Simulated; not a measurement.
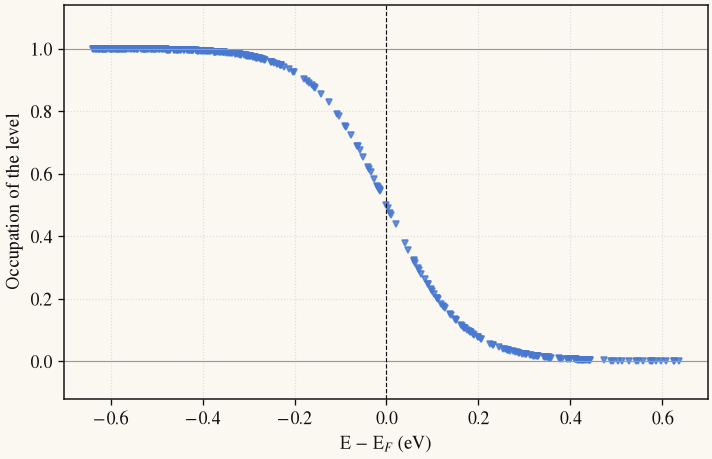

Occupations of the one-electron levels of the k mesh against their energy, from a run on CuPt, space group R-3m (No. 166), 2 atoms in the cell, with the program.

Q: Which smearing scheme was used (Fermi-Dirac, Gaussian, Methfessel-Paxton or cold), and about what width?

A: Fermi-Dirac smearing with a width of 0.08 eV. The occupations stay between 0 and 1 and have long exponential tails; the slope at the Fermi level is 1/(4 × width).

Timing: the run behind this (2 atoms in its input) took 99 s (wall time) on one thread of Intel Xeon 6975P-C (Granite Rapids), with a peak memory of 1.7 GiB. The host was shared, and the program was a development build.
